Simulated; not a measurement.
# RbFeF4: which magnetic order is lowest, part 2 of 2

Wanted: the moments of RbFeF4 and the energy of each order that was tried.

Plane-wave spin-polarised DFT; first run at PBEsol with U = 4.5 eV on Fe d; each input names its own settings.

So far, largest site moment (μB): step 2 (order 1, typed as ferro +) 4.00; step 3 (run 2 (antiferro q=(1/2,1/2,1/2) +−)) 3.94.

### 4. Run 3 (antiferro q=(0,0,1/2) +−)

Level of this step: PBEsol with U = 4.5 eV on Fe d; plane-wave spin-polarised DFT, collinear, default PAW files, self-consistent single point.

The density is converged from the given moments; the state reached depends on that start.

To compare like with like, the orbital state of the lowest run so far is carried over.

The cell is doubled to 12 atoms to hold this order.

This run holds the same structure in another cell (a 7.788 → 3.894 Å, b 5.507 → 3.894 Å, c 7.473 → 12.756 Å, α 68.4 → 90.0°, β 58.6 → 90.0°, γ 45.0 → 90.0°).

Contents of input.yaml:

```yaml
crystal:
  lattice:
    - [3.894064785, 0.0, 0.0]
    - [0.0, 3.894064785, 0.0]
    - [0.0, 0.0, 12.75616868]
  atoms:
    - { symbol: Rb, position: [0.0, 0.0, 0.0] }
    - { symbol: Rb, position: [0.0, 0.0, 0.5] }
    - { symbol: Fe, position: [0.5, 0.5, 0.25], spin: 4.0 }
    - { symbol: Fe, position: [0.5, 0.5, 0.75], spin: -4.0 }
    - { symbol: F, position: [0.5, 0.5, 0.39797406] }
    - { symbol: F, position: [0.5, 0.5, 0.89797406] }
    - { symbol: F, position: [0.5, 0.5, 0.10202594] }
    - { symbol: F, position: [0.5, 0.5, 0.60202594] }
    - { symbol: F, position: [0.5, 0.0, 0.25] }
    - { symbol: F, position: [0.5, 0.0, 0.75] }
    - { symbol: F, position: [0.0, 0.5, 0.25] }
    - { symbol: F, position: [0.0, 0.5, 0.75] }
magnetization:
  spin_polarized: true
kpoints:
  mp_grid: { grid: [6, 6, 2] }
hamiltonian:
  xc: pbesol
  hubbard:
    occupation_matrices:
      a1_more:
        matrix:
          - [0.9905, 0.0, 0.0, 0.0, 0.0]
          - [0.0, 0.9963, 0.0, 0.0, 0.0]
          - [0.0, 0.0, 0.9963, 0.0, 0.0]
          - [0.0, 0.0, 0.0, 0.9896, 0.0]
          - [0.0, 0.0, 0.0, 0.0, 0.9962]
      a1_less:
        matrix:
          - [0.2856, 0.0, 0.0, 0.0, 0.0]
          - [0.0, 0.102, 0.0, 0.0, 0.0]
          - [0.0, 0.0, 0.102, 0.0, 0.0]
          - [0.0, 0.0, 0.0, 0.2272, 0.0]
          - [0.0, 0.0, 0.0, 0.0, 0.0783]
    sites:
      - { site: 2, l: d, u_eff: 4.5, starting_ns: [{ spin: up, occupation_matrix: a1_more }, { spin: down, occupation_matrix: a1_less }] }
      - { site: 3, l: d, u_eff: 4.5, starting_ns: [{ spin: up, occupation_matrix: a1_less }, { spin: down, occupation_matrix: a1_more }] }
    projectors: ortho-atomic
scf:
  occupations: { method: fermi_dirac, width: 0.1 }
  lower_state_search: "off"
checkpoint:
  write: ground.run
  compress: false
  write_wavefunctions: false
  write_every: 100000
```

Started as:

```sh
$ dft run input.yaml --threads 4 --pin off --max-ram 8192MiB --backend cpu --events-out ev --progress --plain --runs-dir out
```

Numbers of over 12 decimals in the logs are rounded to 6 here.

The program printed:

```text
[...]
Crystal: 12 atoms, lattice volume = 193.431 Å³
Basis set: ecut = 420 eV, 3819 PW (Γ)
Bands: 69, of which v1, the nominal top of the filled ones, is band 53 counted from 1 (52 counted from 0)
Symmetry: 16 space group operations
[...]
k-points: 20 of 72
[...]
Starting moments: Σ|m| = 8 μB on 2 of 12 sites
[...]
Free energy (F): -21738.201479 eV
[...]
Internal energy: -21738.201467 eV  (E = F + TS)
E sigma→0 (E₀):  -21738.201473 eV
Entropy (-TS):   -0.000012 eV (-0.001 meV/atom)
Fermi energy:    4.207357 eV
[...]
--- Specified on-site occupations, and those of the state reported ---
  electrons in the specified blocks: 11.5280 specified, 11.4658 found
[...]
Occupation matrices written to <dir>
[key lines of the parts left out:]
SCF converged after 15 iterations
Magnetization: 0.0000 μB (53.0000 up, 53.0000 down)
```

The job ended after 9.6 s (4 threads of Arm Neoverse V1, shared host; peak memory 0.86 GiB).

Site moment by atom:

| atom | site moment (μB) |
| --- | --- |
| Rb1 | 0.00 |
| Rb2 | 0.00 |
| Fe3 | 3.99 |
| Fe4 | -3.99 |
| F5 | 0.12 |
| F6 | -0.12 |
| F7 | 0.12 |
| F8 | -0.12 |
| F9 | 0.14 |
| F10 | -0.14 |
| F11 | 0.14 |
| F12 | -0.14 |

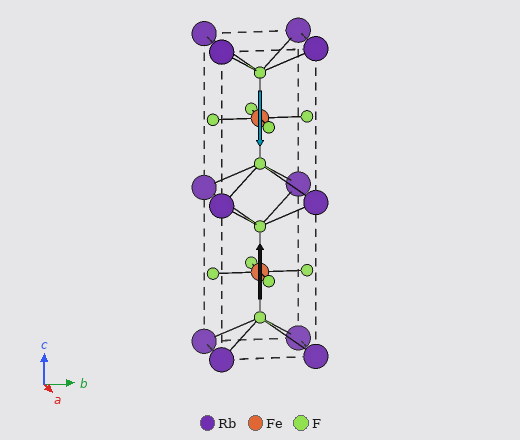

Site moment as arrows, the longest 3.99 μB. Up and down stand for the sign. Arrows give size and sign along the axis of quantisation, drawn up and down the page. The two directions have two colours. Some periodic images of atoms are drawn too.

The run ends antiferromagnetic, with moments up to 3.99 μB, 0.335 meV an atom below the first run in free energy.

### 5. Order 4, typed as antiferro q=(0,1/2,0) +−

To compare like with like, the orbital state of the lowest run so far is carried over.

This order needs a doubled cell of 12 atoms.

This run holds the same structure in another cell (b 3.894 → 7.788 Å, c 12.756 → 6.378 Å).

input.yaml, the sections that differ from step 4:

```yaml
crystal:
  lattice:
    - [3.894064785, 0.0, 0.0]
    - [0.0, 7.78812957, 0.0]
    - [0.0, 0.0, 6.37808434]
  atoms:
    - { symbol: Rb, position: [0.0, 0.0, 0.0] }
    - { symbol: Rb, position: [0.0, 0.5, 0.0] }
    - { symbol: Fe, position: [0.5, 0.25, 0.5], spin: 4.0 }
    - { symbol: Fe, position: [0.5, 0.75, 0.5], spin: -4.0 }
    - { symbol: F, position: [0.5, 0.25, 0.79594812] }
    - { symbol: F, position: [0.5, 0.75, 0.79594812] }
    - { symbol: F, position: [0.5, 0.25, 0.20405188] }
    - { symbol: F, position: [0.5, 0.75, 0.20405188] }
    - { symbol: F, position: [0.5, 0.0, 0.5] }
    - { symbol: F, position: [0.5, 0.5, 0.5] }
    - { symbol: F, position: [0.0, 0.25, 0.5] }
    - { symbol: F, position: [0.0, 0.75, 0.5] }
kpoints:
  mp_grid: { grid: [6, 3, 4] }
# magnetization, hamiltonian, scf, checkpoint: as in step 4
```

The program printed:

```text
[...]
Crystal: 12 atoms, lattice volume = 193.431 Å³
Basis set: ecut = 420 eV, 3783 PW (Γ)
Bands: 69, of which v1, the nominal top of the filled ones, is band 53 counted from 1 (52 counted from 0)
Symmetry: 8 space group operations
[...]
k-points: 24 of 72
[...]
Starting moments: Σ|m| = 8 μB on 2 of 12 sites
[...]
Free energy (F): -21738.338794 eV
[...]
Internal energy: -21738.338786 eV  (E = F + TS)
E sigma→0 (E₀):  -21738.338790 eV
Entropy (-TS):   -0.000008 eV (-0.001 meV/atom)
Fermi energy:    4.341879 eV
[...]
--- Specified on-site occupations, and those of the state reported ---
  electrons in the specified blocks: 11.5280 specified, 11.4964 found
[...]
Occupation matrices written to <dir>
[key lines of the parts left out:]
SCF converged after 17 iterations
Magnetization: 0.0000 μB (53.0000 up, 53.0000 down)
```

Wall time 13 s (4 threads); peak memory 0.98 GiB; 50 s of CPU time.

The run ends antiferromagnetic, with moments up to 3.97 μB, 11.8 meV an atom below the first run in free energy.

### 6. Order 5, typed as ferro +

An open shell under U can end in several orbital states, so this order is run again from the occupation matrices of the lowest run so far.

Contents of input.yaml:

```yaml
crystal:
  lattice:
    - [3.894064785, 0.0, 0.0]
    - [0.0, 3.894064785, 0.0]
    - [0.0, 0.0, 6.37808434]
  atoms:
    - { symbol: Rb, position: [0.0, 0.0, 0.0] }
    - { symbol: Fe, position: [0.5, 0.5, 0.5], spin: 4.0 }
    - { symbol: F, position: [0.5, 0.5, 0.79594812] }
    - { symbol: F, position: [0.5, 0.5, 0.20405188] }
    - { symbol: F, position: [0.5, 0.0, 0.5] }
    - { symbol: F, position: [0.0, 0.5, 0.5] }
magnetization:
  spin_polarized: true
kpoints:
  mp_grid: { grid: [6, 6, 4] }
hamiltonian:
  xc: pbesol
  hubbard:
    occupation_matrices:
      a1_more:
        matrix:
          - [0.9905, 0.0, 0.0, 0.0, 0.0]
          - [0.0, 0.9963, 0.0, 0.0, 0.0]
          - [0.0, 0.0, 0.9963, 0.0, 0.0]
          - [0.0, 0.0, 0.0, 0.9896, 0.0]
          - [0.0, 0.0, 0.0, 0.0, 0.9962]
      a1_less:
        matrix:
          - [0.2856, 0.0, 0.0, 0.0, 0.0]
          - [0.0, 0.102, 0.0, 0.0, 0.0]
          - [0.0, 0.0, 0.102, 0.0, 0.0]
          - [0.0, 0.0, 0.0, 0.2272, 0.0]
          - [0.0, 0.0, 0.0, 0.0, 0.0783]
    sites:
      - { site: 1, l: d, u_eff: 4.5, starting_ns: [{ spin: up, occupation_matrix: a1_more }, { spin: down, occupation_matrix: a1_less }] }
    projectors: ortho-atomic
scf:
  occupations: { method: fermi_dirac, width: 0.1 }
  lower_state_search: "off"
checkpoint:
  write: ground.run
  compress: false
  write_wavefunctions: false
  write_every: 100000
```

The program printed:

```text
[...]
Crystal: 6 atoms, lattice volume = 96.716 Å³
Basis set: ecut = 420 eV, 1893 PW (Γ)
Bands: 35, of which v1, the nominal top of the filled ones, is band 27 counted from 1 (26 counted from 0)
Symmetry: 16 space group operations
[...]
k-points: 30 of 144
[...]
Starting moments: Σ|m| = 4 μB on 1 of 6 sites
[...]
Free energy (F): -10869.098729 eV
[...]
Internal energy: -10869.098718 eV  (E = F + TS)
E sigma→0 (E₀):  -10869.098723 eV
Entropy (-TS):   -0.000011 eV (-0.002 meV/atom)
Fermi energy:    4.273858 eV
[...]
--- Specified on-site occupations, and those of the state reported ---
  electrons in the specified blocks: 5.7640 specified, 5.7322 found
[...]
Occupation matrices written to <dir>
[key lines of the parts left out:]
SCF converged after 14 iterations
Magnetization: 5.0000 μB (29.0000 up, 24.0000 down)
```

Wall time 5.4 s (4 threads); peak memory 0.5 GiB; 20 s of CPU time.

The run ends ferromagnetic, with moments up to 4.00 μB.

It ends on the same state as the earlier run of this order.

### 7. Energies of the orders

Lowest of the starts tried; no proof of the ground state. Ranking, by row:

| typed order | final state | order kept | energy over the lowest (meV an atom) | energy (meV a magnetic atom) | largest moment (μB) | net moment (μB a cell) | atoms |
| --- | --- | --- | --- | --- | --- | --- | --- |
| antiferro q=(1/2,1/2,1/2) +- | antiferromagnetic | yes | 0 | 0 | 3.938 | 0 | 12 |
| antiferro q=(0,1/2,0) +- | antiferromagnetic | yes | 11.42 | 68.51 | 3.966 | 0 | 12 |
| antiferro q=(0,0,1/2) +- | antiferromagnetic | yes | 22.86 | 137.2 | 3.994 | 0 | 12 |
| ferro + | ferromagnetic | yes | 23.2 | 139.2 | 3.995 | 5 | 6 |

### 8. Check by the couplings

Couplings from a run on the lowest state (constrained moments), the nearest shells, then any above a tenth of the largest J:

```
 pair  distance (Å)  mean J (meV)  range within the shell (meV)
Fe–Fe          3.89         -14.9                             0
Fe–Fe          5.51        -0.103                             0
Fe–Fe          6.38        -0.351                             0
Fe–Fe          7.47        0.0096                             0
Fe–Fe          7.79         0.489                             0
Fe–Fe          8.43       -2.3e-4                             0
Fe–Fe          8.71       -3.3e-4                             0
Fe–Fe         10.07       -0.0012                             0
```

With E = −Σ J e·e over ordered pairs, summed pair by pair out to 11.01 Å, the orders cost (meV a magnetic atom):

```csv
typed order,self-consistent,from the couplings
"antiferro q=(1/2,1/2,1/2) +-",0.0,0.0
"antiferro q=(0,1/2,0) +-",68.5,60.1
"antiferro q=(0,0,1/2) +-",137.2,119.0
ferro +,139.2,120.2
```

### 9. Outcome

| Item | Value |
| --- | --- |
| lowest state found | antiferromagnetic (typed antiferro q=(1/2,1/2,1/2) +−) |
| largest site moment in that state | 3.94 μB |
| net moment a cell in that state | 0 μB |
| next state | antiferromagnetic, 68.5 meV a magnetic atom higher |

**Reading.** Of the runs that finished, the antiferromagnetic state from the start «antiferro q=(1/2,1/2,1/2) +−» lies lowest, with moments up to 3.94 μB, 69 meV a magnetic atom below the next, another antiferromagnetic state. The moments on Fe change by no more than 2 % between the orders, so they keep their size. The couplings rank the orders as the self-consistent runs do; the largest miss is 18.9 meV, on an order at 139 meV.

What this leaves open: The k meshes of the cells are not all equivalent, which blurs small differences. Only 4 distinct collinear end states were compared; further patterns, canted and longer-period orders are not in the ranking. The cell is a computed entry of a database, at its computed volume; whether it is the phase that this substance takes at low temperature was not checked, so the results belong to this structure alone. The program's own search for lower states was off in the run that this rests on.

[Logs and program files are shortened in this print: banners, set-up blocks, solver, clock and traceback lines can be left out without a mark of their own.]

[Logs are printed without paths, hosts, clocks, repeated set-up lines and the standing remarks that a program may print on its own settings, such as how far it seeks lower states.]

[Hosts, paths, dates, database ids (printed as entryN), source tags and the programs' standing remarks are cut or masked in the printed files.]

[Where a cell is said to come from a database of computed structures, the database is the Materials Project.]
